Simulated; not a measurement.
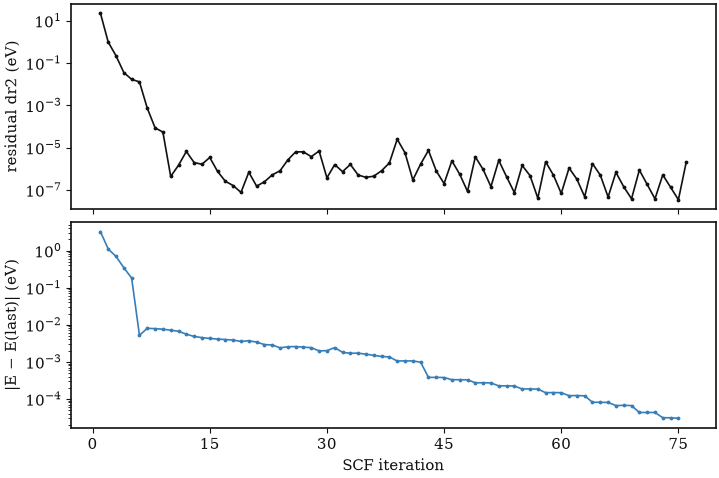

Plot: SCF iterations of a calculation: density residual dr2, distance of the Harris–Foulkes energy from its last value. The run: MnO (Fm-3m, 8 atoms in the cell), by DFT, PBE+U, PAW, plane waves, scalar-relativistic; cutoff 420 eV, 3×3×3 k-mesh, Fermi–Dirac smearing of 0.03 eV, non-collinear spins, U = 3.9 eV on Mn d. Setting under test: moments in random directions, preconditioner ldos.

It was still iterating, at step 76, when the time limit ended it. The residual wanders between about 3 × 10⁻⁸ and 2.1 × 10⁻⁶ over the last 15 steps, with no lasting fall. After iteration 36 the program gave up density mixing and went on by direct minimisation of the free energy. The program keeps the magnetisation out of the quasi-Newton mixer until iteration 4 and then restarts the mixer with it. The residual starts near 20 and ends near 2 × 10⁻⁶ eV.

The run behind this (8 atoms in its input) was stopped at its time limit after 15 min of wall time on 4 threads of Arm Neoverse N1, with a peak memory of 1.3 GiB. The host was shared with other jobs. The program was a development build.
